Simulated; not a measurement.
# Br_O in MgO (Fm-3m), charge 0

How does the lattice of MgO (Fm-3m) respond to Br_O at charge 0, and which states lie at the filling edge? The model is a cell of 54 host atoms with 1 O taken out and 1 Br put in.

Calculated with an electronic-structure code; plane-wave PAW DFT, r2SCAN; relaxation and single points of a defect supercell.

### 1. The structure

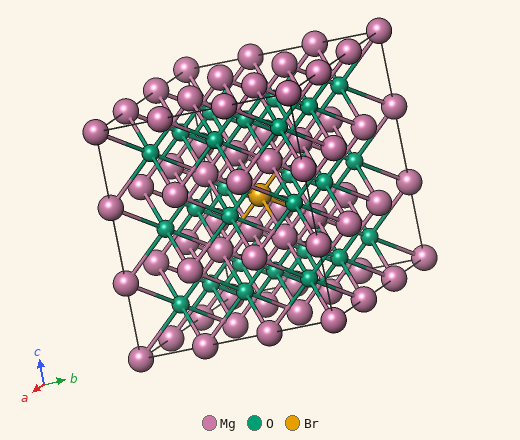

The starting structure, seen slightly off an axis (magnesium pink, oxygen teal, bromine orange). Bonds to atoms that aren't drawn are left out. Some periodic images of atoms are drawn too.

The cell holds 54 atoms: 27 Mg, 26 O and 1 Br. Cell: a = 8.925 Å, b = 8.925 Å, c = 8.925 Å, α = 60.0°, β = 60.0°, γ = 60.0°. It derives from MgO (space group Fm-3m). Nearest the centre at fractional (0.500, 0.500, 0.500): Br28 at 0.00 Å, Mg51 at 2.10 Å, Mg47 at 2.10 Å, Mg35 at 2.10 Å, Mg45 at 2.10 Å, Mg29 at 2.10 Å, Mg33 at 2.10 Å, O30 at 2.98 Å.

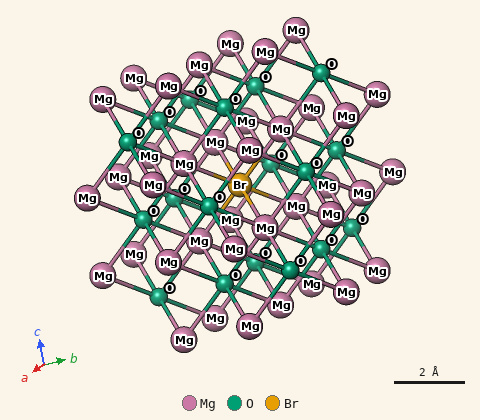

The atoms within 5 Å of the centre.

Screening for the image-charge correction: ε∞ = 3.24, ε0 = 10.37, from a response run on this crystal (DFPT, PBEsol) at that run's own cell.

The cell's shortest repeat is 8.9 Å.

The run is spin-polarised, with the moment locked to 1 μB.

### 2. Geometry, r2SCAN

Random displacements of about 0.05 Å break the site symmetry at the start, so that the relaxation can reach a distorted minimum if there is one. Forces are taken at one point at (¼, ¼, ¼). The electron count is odd, so at least one spin is unpaired; this run locks the moment at 1 μB.

q0_M1.relax/input.yaml

```yaml
crystal:
  lattice:
    - [0.0, 6.31124291, 6.31124291]
    - [6.31124291, 0.0, 6.31124291]
    - [6.31124291, 6.31124291, 0.0]
  atoms:
    - { symbol: Mg, position: [0.0, 0.0, 0.0] }
    - { symbol: O, position: [0.16666667, 0.16666667, 0.16666667] }
    - { symbol: Mg, position: [0.0, 0.0, 0.33333333] }
    - { symbol: O, position: [0.16666667, 0.16666667, 0.5] }
    - { symbol: Mg, position: [0.0, 0.0, 0.66666667] }
    - { symbol: O, position: [0.16666667, 0.16666667, 0.83333333] }
    - { symbol: Mg, position: [0.0, 0.33333333, 0.0] }
    - { symbol: O, position: [0.16666667, 0.5, 0.16666667] }
    - { symbol: Mg, position: [0.0, 0.33333333, 0.33333333] }
    - { symbol: O, position: [0.16666667, 0.5, 0.5] }
    - { symbol: Mg, position: [0.0, 0.33333333, 0.66666667] }
    - { symbol: O, position: [0.16666667, 0.5, 0.83333333] }
    - { symbol: Mg, position: [0.0, 0.66666667, 0.0] }
    - { symbol: O, position: [0.16666667, 0.83333333, 0.16666667] }
    - { symbol: Mg, position: [0.0, 0.66666667, 0.33333333] }
    - { symbol: O, position: [0.16666667, 0.83333333, 0.5] }
    - { symbol: Mg, position: [0.0, 0.66666667, 0.66666667] }
    - { symbol: O, position: [0.16666667, 0.83333333, 0.83333333] }
    - { symbol: Mg, position: [0.33333333, 0.0, 0.0] }
    - { symbol: O, position: [0.5, 0.16666667, 0.16666667] }
    - { symbol: Mg, position: [0.33333333, 0.0, 0.33333333] }
    - { symbol: O, position: [0.5, 0.16666667, 0.5] }
    - { symbol: Mg, position: [0.33333333, 0.0, 0.66666667] }
    - { symbol: O, position: [0.5, 0.16666667, 0.83333333] }
    - { symbol: Mg, position: [0.33333333, 0.33333333, 0.0] }
    - { symbol: O, position: [0.5, 0.5, 0.16666667] }
    - { symbol: Mg, position: [0.33333333, 0.33333333, 0.33333333] }
    - { symbol: Br, position: [0.5, 0.5, 0.5] }
    - { symbol: Mg, position: [0.33333333, 0.33333333, 0.66666667] }
    - { symbol: O, position: [0.5, 0.5, 0.83333333] }
    - { symbol: Mg, position: [0.33333333, 0.66666667, 0.0] }
    - { symbol: O, position: [0.5, 0.83333333, 0.16666667] }
    - { symbol: Mg, position: [0.33333333, 0.66666667, 0.33333333] }
    - { symbol: O, position: [0.5, 0.83333333, 0.5] }
    - { symbol: Mg, position: [0.33333333, 0.66666667, 0.66666667] }
    - { symbol: O, position: [0.5, 0.83333333, 0.83333333] }
    - { symbol: Mg, position: [0.66666667, 0.0, 0.0] }
    - { symbol: O, position: [0.83333333, 0.16666667, 0.16666667] }
    - { symbol: Mg, position: [0.66666667, 0.0, 0.33333333] }
    - { symbol: O, position: [0.83333333, 0.16666667, 0.5] }
    - { symbol: Mg, position: [0.66666667, 0.0, 0.66666667] }
    - { symbol: O, position: [0.83333333, 0.16666667, 0.83333333] }
    - { symbol: Mg, position: [0.66666667, 0.33333333, 0.0] }
    - { symbol: O, position: [0.83333333, 0.5, 0.16666667] }
    - { symbol: Mg, position: [0.66666667, 0.33333333, 0.33333333] }
    - { symbol: O, position: [0.83333333, 0.5, 0.5] }
    - { symbol: Mg, position: [0.66666667, 0.33333333, 0.66666667] }
    - { symbol: O, position: [0.83333333, 0.5, 0.83333333] }
    - { symbol: Mg, position: [0.66666667, 0.66666667, 0.0] }
    - { symbol: O, position: [0.83333333, 0.83333333, 0.16666667] }
    - { symbol: Mg, position: [0.66666667, 0.66666667, 0.33333333] }
    - { symbol: O, position: [0.83333333, 0.83333333, 0.5] }
    - { symbol: Mg, position: [0.66666667, 0.66666667, 0.66666667] }
    - { symbol: O, position: [0.83333333, 0.83333333, 0.83333333] }
  host:
    repeats: [3, 3, 3]
    atoms:
      - { symbol: Mg, position: [0.0, 0.0, 0.0] }
      - { symbol: O, position: [0.5, 0.5, 0.5] }
basis:
  ecutwfc: 500
  xc_grid: 2
hamiltonian:
  xc: r2scan
  pseudopotentials: { kind: paw, paw: { folder: soft_1 } }
kpoints:
  mp_grid: { grid: [1, 1, 1], shift: [0.25, 0.25, 0.25] }
magnetization:
  spin_polarized: true
  initial_magnetization: 1
  spin_locking: { lock_magnetization: hard }
scf:
  occupations: { method: fixed }
  max_iter: 80
output:
  forces: true
  charged_corrections:
    epsilon: 3.24
    static_epsilon: 10.37
    defect_position: [0.5, 0.5, 0.5]
relax:
  f_tol: 0.02
  max_steps: 80
  random_displacement: { amplitude: 0.05, seed: 2794 }
checkpoint:
  write: "../q0_M1.relax.run"
  compress: false
  write_wavefunctions: true
  write_every: 100000
```

Launch:

```bash
> dft run input.yaml --threads 4 --pin off --max-ram 7536MiB --backend cpu --events-out ev --progress --plain --runs-dir out
```

Numbers of over 12 decimals in the logs are rounded to 6 here.

The log of the run:

```text
[... repeated set-up lines and file paths are left out, and long positions are rounded to six places ...]
Warning: This run holds its total moment fixed (magnetization.spin_locking.lock_magnetization: hard) and mixes its density by anderson or broyden (scf.mixing.algorithm, typed or taken by auto). [...]
Engine: dft, aarch64-unknown-linux-gnu
Pseudopotentials: kind: paw
Pseudopotential: Mg, paw, valence charge 10, recommended cutoff 500 eV (meta_gga), soft_1/Mg.paw
Pseudopotential: O, paw, valence charge 6, recommended cutoff 500 eV (meta_gga), soft_1/O.paw
Pseudopotential: Br, paw, valence charge 7, recommended cutoff 500 eV (meta_gga), soft_1/Br.paw
Functional definition: r2SCAN
  parameter k0 = 0.174
  parameter k1 = 0.065
  parameter a1 = 4.9479
  exchange = r2scan_x(k0 = k0, k1 = k1, a1 = a1)
  correlation = r2scan_c
Crystal: 54 atoms, lattice volume = 502.776 Å³
Basis set: ecut = 500 eV, 12675 PW (Γ), exchange–correlation on 144×144×144 points (8 copies of the dense FFT grid, shifted against one another)
Bands: 271, of which v1, the nominal top of the filled ones, is band 217 counted from 1 (216 counted from 0)
Symmetry: 1 space group operations
k-points: 1
Non-local potential: Mg, projectors of the file, l = 0: 3, l = 1: 2, l = 2: 1
Non-local potential: O, projectors of the file, l = 0: 2, l = 1: 2, l = 2: 1
Non-local potential: Br, projectors of the file, l = 0: 2, l = 1: 2, l = 2: 2
PAW form: soft (Blöchl's): semilocal exchange-correlation on the pseudo side does not see the compensation charge
PAW frozen core: Mg, regenerated for the run's functional (the file was generated under x = pbe(κ = 0.804, μ = 0.219515), c = pbe(β = 0.066725))
PAW frozen core: O, regenerated for the run's functional (the file was generated under x = pbe(κ = 0.804, μ = 0.219515), c = pbe(β = 0.066725))
PAW frozen core: Br, regenerated for the run's functional (the file was generated under x = pbe(κ = 0.804, μ = 0.219515), c = pbe(β = 0.066725))
PAW one-centre angular grid: Mg, 302 points (default); XC on 224 Gauss nodes
PAW one-centre angular grid: O, 302 points (default); XC on 160 Gauss nodes
PAW one-centre angular grid: Br, 302 points (default); XC on 160 Gauss nodes
Initial density: superposition of atomic densities (chi_scale 0.1, normalization cell, long waves kept (reshape's long-wave potential 0.06 eV rms))
Starting moments: Σ|m| = 1 μB on 54 of 54 sites
Initial wavefunctions: pseudopotential atomic-orbital guess
Functional: x = r2scan, c = r2scan; τ floored in thin density (d = 2e-4 eV/Å³)
SCF iter   1: F=—  HF=-69653.973122 eV  |F-HF|=—  |Δ(HF+E_count)|=         —  Δρ=4.11e-2 (↑3.72e-2 ↓4.11e-2)  dr2=1.70e1  dr2_τ=4.84e-1  dr2_m=2.10e-2  M=1.000 μB ∫|m|=1.000 μB  β_m=1.20  ethr=3.10e-3  ⟨swp⟩=6.0  Hψ=1576  notcnv=0  defer=102
preconditioner: auto → Resta (q_TF=auto, 2.661 Å⁻¹)  ε∞=3.0  [insulator: Δε(μ)=1.743 eV  Ē_g=17.044 eV  n_scr=168 (ndim 8)  ℏωp=24.4 eV  f_vac=0.000  ε∞_Penn≈3.0]
spin=Collinear: Resta preconditioning applied to the charge; magnetization (m = ρ↑ − ρ↓) channel mixes plain (no charge-response kernel on spin).
SCF iter   2: F=—  HF=-69659.623297 eV  |F-HF|=—  |Δ(HF+E_count)|=    5.65e0  Δρ=2.77e-2 (↑2.77e-2 ↓2.72e-2)  dr2=8.98e0  dr2_τ=8.18e-2  dr2_m=8.26e-4  M=1.000 μB ∫|m|=1.035 μB  β_m=1.20  ethr=3.10e-3  ⟨swp⟩=3.0  Hψ=967  notcnv=0  defer=102  κ⁻¹=1.0e0(r=1)
SCF iter   3: F=—  HF=-69663.302873 eV  |F-HF|=—  |Δ(HF+E_count)|=    3.68e0  Δρ=8.89e-3 (↑8.25e-3 ↓8.89e-3)  dr2=9.34e-1  dr2_τ=2.00e-2  dr2_m=4.00e-3  M=1.000 μB ∫|m|=1.033 μB  β_m=1.20  ethr=2.07e-3  ⟨swp⟩=4.0  Hψ=863  notcnv=0  defer=103  κ⁻¹=9.2e-2(r=2)
SCF iter   4: F=—  HF=-69664.188111 eV  |F-HF|=—  |Δ(HF+E_count)|=   8.85e-1  Δρ=4.48e-3 (↑4.25e-3 ↓4.48e-3)  dr2=1.55e-1  dr2_τ=3.40e-3  dr2_m=6.75e-4  M=1.000 μB ∫|m|=1.031 μB  β_m=1.20  ethr=2.16e-4  ⟨swp⟩=2.5  Hψ=891  notcnv=0  defer=104  κ⁻¹=6.3e-3(r=3)
SCF iter   5: F=—  HF=-69664.256601 eV  |F-HF|=—  |Δ(HF+E_count)|=   6.85e-2  Δρ=1.49e-3 (↑1.49e-3 ↓1.20e-3)  dr2=1.72e-2  dr2_τ=2.80e-4  dr2_m=1.13e-3  M=1.000 μB ∫|m|=1.027 μB  β_m=1.20  ethr=3.57e-5  ⟨swp⟩=2.0  Hψ=878  notcnv=0  defer=105  κ⁻¹=2.7e-3(r=4)
SCF iter   6: F=—  HF=-69664.271163 eV  |F-HF|=—  |Δ(HF+E_count)|=   1.46e-2  Δρ=4.90e-4 (↑4.90e-4 ↓4.90e-4)  dr2=1.66e-3  dr2_τ=7.65e-5  dr2_m=4.18e-6  M=1.000 μB ∫|m|=1.026 μB  β_m=1.20  ethr=3.98e-6  ⟨swp⟩=2.0  Hψ=878  notcnv=0  defer=105  κ⁻¹=8.5e-5(r=5)
SCF iter   7: F=—  HF=-69664.276454 eV  |F-HF|=—  |Δ(HF+E_count)|=   5.29e-3  Δρ=2.17e-4 (↑2.17e-4 ↓2.12e-4)  dr2=3.17e-4  dr2_τ=1.43e-5  dr2_m=2.07e-6  M=1.000 μB ∫|m|=1.027 μB  β_m=1.20  ethr=3.84e-7  ⟨swp⟩=2.0  Hψ=928  notcnv=0  defer=105  κ⁻¹=2.4e-5(r=6)
SCF iter   8: F=—  HF=-69664.277617 eV  |F-HF|=—  |Δ(HF+E_count)|=   1.16e-3  Δρ=6.01e-5 (↑6.01e-5 ↓5.88e-5)  dr2=3.40e-5  dr2_τ=1.12e-6  dr2_m=1.11e-7  M=1.000 μB ∫|m|=1.026 μB  β_m=1.20  ethr=7.33e-8  ⟨swp⟩=2.0  Hψ=874  notcnv=0  defer=105  κ⁻¹=3.3e-6(r=7)
SCF iter   9: F=—  HF=-69664.277668 eV  |F-HF|=—  |Δ(HF+E_count)|=   5.15e-5  Δρ=2.76e-5 (↑2.73e-5 ↓2.76e-5)  dr2=5.66e-6  dr2_τ=1.88e-7  dr2_m=3.17e-8  M=1.000 μB ∫|m|=1.026 μB  β_m=1.20  ethr=2.31e-9  ⟨swp⟩=3.5  Hψ=1417  notcnv=0  κ⁻¹=3.7e-7(r=8)
SCF iter  10: F=-69664.277686 eV  HF=-69664.277683 eV  |F-HF|=3.24e-6  |Δ(HF+E_count)|=   1.47e-5  Δρ=1.35e-5 (↑1.35e-5 ↓1.34e-5)  dr2=1.33e-6  dr2_τ=4.63e-8  dr2_m=1.03e-8  M=1.000 μB ∫|m|=1.026 μB  ethr=1.31e-9  ⟨swp⟩=3.0  Hψ=1377  notcnv=0
SCF 1 converged in 10 iterations: F = -69664.277686 eV  dr2 = 1.33e-6
  greatest PAW one-centre occupation: 1.000 electrons in one spin orbital (limit 2), on the Mg atom at site 28 (counted from 0), in its partial waves of l = 0
relax step   1: F+E_penalty+E_count = -69664.27768639 eV  Δ(F+E_penalty+E_count) = +0.000e0 eV  max|allowed force component| = 8.652e0 eV/Å  Δτ_max = 0.0000 Å  (10 SCF iters, dr2 threshold 1.00e-5 eV, accepted)
[... the SCF cycles and remarks between the steps are left out from here to the last step ...]
relax step   2: F+E_penalty+E_count = -69668.65498133 eV  Δ(F+E_penalty+E_count) = -4.377e0 eV  max|allowed force component| = 2.362e0 eV/Å  Δτ_max = 0.1957 Å  (7 SCF iters, dr2 threshold 1.00e-4 eV, accepted)
relax step   3: F+E_penalty+E_count = -69669.60025284 eV  Δ(F+E_penalty+E_count) = -9.453e-1 eV  max|allowed force component| = 3.044e-1 eV/Å  Δτ_max = 0.1288 Å  (7 SCF iters, dr2 threshold 1.00e-4 eV, accepted)
relax step   4: F+E_penalty+E_count = -69669.61683237 eV  Δ(F+E_penalty+E_count) = -1.658e-2 eV  max|allowed force component| = 2.896e-2 eV/Å  Δτ_max = 0.0150 Å  (6 SCF iters, dr2 threshold 5.79e-6 eV, accepted)
SCF iter   1: F=—  HF=-69669.616774 eV  |F-HF|=—  |Δ(HF+E_count)|=         —  Δρ=6.75e-5 (↑6.43e-5 ↓6.75e-5)  dr2=6.71e-5  dr2_τ=4.43e-4  dr2_m=3.39e-7  M=1.000 μB ∫|m|=1.026 μB  β_m=1.20  ethr=2.68e-7  ⟨swp⟩=4.0  Hψ=965  notcnv=0  defer=103
SCF iter   2: F=—  HF=-69669.617302 eV  |F-HF|=—  |Δ(HF+E_count)|=   5.27e-4  Δρ=4.59e-5 (↑4.59e-5 ↓4.54e-5)  dr2=3.24e-5  dr2_τ=6.35e-7  dr2_m=5.01e-9  M=1.000 μB ∫|m|=1.026 μB  β_m=1.20  ethr=1.55e-8  ⟨swp⟩=2.0  Hψ=797  notcnv=0  defer=102  κ⁻¹=1.0e0(r=1)
SCF iter   3: F=—  HF=-69669.617299 eV  |F-HF|=—  |Δ(HF+E_count)|=   2.16e-6  Δρ=2.48e-5 (↑2.41e-5 ↓2.48e-5)  dr2=8.41e-6  dr2_τ=1.83e-7  dr2_m=5.26e-9  M=1.000 μB ∫|m|=1.026 μB  β_m=1.20  ethr=7.48e-9  ⟨swp⟩=2.0  Hψ=582  notcnv=0  defer=102  κ⁻¹=1.8e-2(r=2)
SCF iter   4: F=—  HF=-69669.617300 eV  |F-HF|=—  |Δ(HF+E_count)|=   9.83e-7  Δρ=5.08e-6 (↑5.08e-6 ↓4.93e-6)  dr2=2.68e-7  dr2_τ=6.87e-9  dr2_m=1.41e-9  M=1.000 μB ∫|m|=1.026 μB  β_m=1.20  ethr=1.94e-9  ⟨swp⟩=2.0  Hψ=880  notcnv=0  defer=102  κ⁻¹=2.7e-4(r=3)
SCF iter   5: F=—  HF=-69669.617300 eV  |F-HF|=—  |Δ(HF+E_count)|=   1.07e-7  Δρ=2.65e-6 (↑2.65e-6 ↓2.55e-6)  dr2=8.34e-8  dr2_τ=1.62e-9  dr2_m=7.46e-10  M=1.000 μB ∫|m|=1.026 μB  β_m=1.20  ethr=2.31e-11  ⟨swp⟩=3.0  Hψ=1416  notcnv=0  κ⁻¹=8.8e-5(r=4)
SCF iter   6: F=-69669.617301 eV  HF=-69669.617301 eV  |F-HF|=2.39e-9  |Δ(HF+E_count)|=   2.86e-8  Δρ=1.10e-6 (↑9.83e-7 ↓1.10e-6)  dr2=1.43e-8  dr2_τ=2.36e-10  dr2_m=3.08e-10  M=1.000 μB ∫|m|=1.026 μB  ethr=1.93e-11  ⟨swp⟩=3.0  Hψ=1416  notcnv=0
SCF 5 converged in 6 iterations: F = -69669.617301 eV  dr2 = 1.43e-8
relax step   5: F+E_penalty+E_count = -69669.61730052 eV  Δ(F+E_penalty+E_count) = -4.681e-4 eV  max|allowed force component| = 4.064e-3 eV/Å  Δτ_max = 0.0022 Å  (6 SCF iters, accepted)
NSCF: frozen V_eff on 1 k-points
the band table was solved once a step of the walk had ended and its energy, with any forces and stress, was formed, with the checks that follow a solve (2272 applications of the Hamiltonian). They found nothing against the state; [...]
iter 1 solved again at ethr=3.34e-12 eV; its pass at ethr=3.10e-3 eV (dr2=1.45e-8 eV) is discarded
SCF iter   1: F=—  HF=-69669.617301 eV  |F-HF|=—  |Δ(HF+E_count)|=         —  Δρ=1.11e-6 (↑9.83e-7 ↓1.11e-6)  dr2=1.43e-8  dr2_τ=2.35e-10  dr2_m=3.08e-10  M=1.000 μB ∫|m|=1.026 μB  β_m=1.20  ethr=3.34e-12  ⟨swp⟩=1.0  Hψ=1506  notcnv=0
SCF iter   2: F=-69669.617301 eV  HF=-69669.617301 eV  |F-HF|=1.69e-9  |Δ(HF+E_count)|=   2.40e-9  Δρ=7.52e-7 (↑7.52e-7 ↓7.25e-7)  dr2=7.59e-9  dr2_τ=1.26e-10  dr2_m=1.47e-11  M=1.000 μB ∫|m|=1.026 μB  ethr=3.30e-12  ⟨swp⟩=2.0  Hψ=983  notcnv=0
SCF 6 converged in 2 iterations: F = -69669.617301 eV  dr2 = 7.59e-9
NSCF: frozen V_eff on 1 k-points
the band table was solved once a step of the walk had ended and its energy, with any forces and stress, was formed, with the checks that follow a solve (1588 applications of the Hamiltonian). They found nothing against the state; [...]
SCF converged after 2 iterations
Stability not checked: this state was not tested for a lower state beside it, because the mixer in use, unlike msr1, does not test its closes by its own steps (another_mixer; see scf.mixing.algorithm and scf.lower_state_search)
Magnetization: 1.0000 μB (217.0000 up, 216.0000 down)
Absolute magnetization: 1.0260 μB (∫|ρ↑−ρ↓|, with the PAW one-centre terms)
Spin contamination: 0.0002 ħ² per cell (⟨S²⟩ above its minimum at these occupations)
Per-site moments (μB) at R_I (Å): [(0.00393235, 0.844792), (0.010664, 0.866022), (0.00598408, 0.861739), [... 51 left out ...]
Free energy (F): -69669.617301 eV
Harris-Foulkes:  -69669.617301 eV  (|F-HF|=1.69e-9)
Internal energy: -69669.617301 eV  (E = F + TS)
E sigma→0 (E₀):  -69669.617301 eV
Fermi energy:    14.218539 (↑ 14.218539, ↓ 8.087969) eV
--- Per-component energies (eV) ---
  E_band       = -8277.819271
  E_kinetic    = 6597.263692
  E_local      = -45686.477526  (includes V_loc(G=0)·N_el)
  E_nonlocal   = 6664.658077
  E_hartree    = 15255.274367
  E_xc         = -2789.737534
  E_vxc        = -3871.914428  (∫ρ·V_xc dr)
  E_paw        = -14837.257474  (= ΣΔE_a)
  E_vpaw       = -2736.020748  (= ΣTr[D̂ρ^β])
  E_aug_tail   = 0.007039  (compensation charges beyond the density's cutoff)
  E_vtau       = 244.115136  (kinetic-family band-sum trace: ∫τ·v_τ [+ j·A + Jᵃ·Aᵃ] dr)
  E_ewald      = -34871.651661
  E_core_change = -1.696280  (= ΣΔE_core)
  E_smearing   = -0.000000  (= −TS)
  E_closure    = 0.000000  (closes the sum)
  Σ components = -69669.617301   (vs F -69669.617301, Δ=0.00e0)
--- Forces (eV/Å), atoms counted from 1 ---
  atom   1  Mg     0.00033551     0.00045276    -0.00011009
  atom   2  O      0.00019391     0.00044958    -0.00011926
  [... 9 atoms left out ...]
  atom  12  O      0.00174543     0.00048672    -0.00077583
  [... 15 atoms left out ...]
  atom  28  Br     0.00103135     0.00059547     0.00001653
  atom  29  Mg    -0.00030085     0.00057145     0.00344207
  atom  30  O      0.00082710     0.00071241    -0.00027557
  [... 1 atom left out ...]
  atom  32  O     -0.00033553    -0.00082755     0.00116136
  atom  33  Mg     0.00010909     0.00413579     0.00007179
  [... 1 atom left out ...]
  atom  35  Mg    -0.00373235     0.00137845     0.00093887
  [... 9 atoms left out ...]
  atom  45  Mg     0.00418032    -0.00001384    -0.00032708
  [... 1 atom left out ...]
  atom  47  Mg     0.00070852    -0.00355040     0.00068481
  [... 3 atoms left out ...]
  atom  51  Mg     0.00117697     0.00091858    -0.00370411
  [... 3 atoms left out ...]
  max |Σ_I F_I| component: 2.73e-2 eV/Å
--- Band table (eV) ---
  k-point 0 ↑: bands = ["-67.1566", "-67.1560", "-67.1560", "-67.1559", [... 263 left out ...] "21.4896", "21.5549", "21.6765", "21.7611"]
  k-point 0 ↓: bands = ["-67.1526", "-67.1519", "-67.1519", "-67.1518", [... 263 left out ...] "21.5719", "21.6268", "21.7547", "21.8260"]
--- Relaxed structure (5 steps of the walk, 5 accepted, 0 SCFs on fresh bases) ---
  F+E_penalty+E_count = -69669.61730052 eV   max|allowed force component| = 4.064e-3 eV/Å
  atoms:
    - { symbol: Mg, position: [0.000177, -6.771177556731255e-5, 0.000430] }
    - { symbol: O, position: [0.166520, 0.166274, 0.166786] }
    [... 9 atoms left out ...]
    - { symbol: O, position: [0.165619, 0.499925, 0.835006] }
    [... 15 atoms left out ...]
    - { symbol: Br, position: [0.500182, 0.499932, 0.500413] }
    - { symbol: Mg, position: [0.313868, 0.313626, 0.686721] }
    - { symbol: O, position: [0.500217, 0.499965, 0.834937] }
    [... 1 atom left out ...]
    - { symbol: O, position: [0.500175, 0.834504, 0.165879] }
    - { symbol: Mg, position: [0.313859, 0.686223, 0.314123] }
    [... 1 atom left out ...]
    - { symbol: Mg, position: [0.313894, 0.686237, 0.686740] }
    [... 9 atoms left out ...]
    - { symbol: Mg, position: [0.686473, 0.313608, 0.314125] }
    [... 1 atom left out ...]
    - { symbol: Mg, position: [0.686477, 0.313652, 0.686745] }
    [... 3 atoms left out ...]
    - { symbol: Mg, position: [0.686490, 0.686242, 0.314151] }
    [... 3 atoms left out ...]
```

Wall time 2.5 min (4 threads of Arm Neoverse V1, shared host); peak memory 2.4 GiB.

(Part 1 of 2 ends here.)

[Logs are printed without paths, hosts, clocks, repeated set-up lines and the standing remarks that a program may print on its own settings, such as how far it seeks lower states.]

[Hosts, paths, dates, database ids (printed as entryN), source tags and the programs' standing remarks are cut or masked in the printed files.]

[A defect's name tells the site on which it was built; relaxed atoms can leave that site.]

[For some hosts the program warned that the k-mesh of the response run may be too coarse for force constants and the static dielectric constant; such warnings are not shown here.]
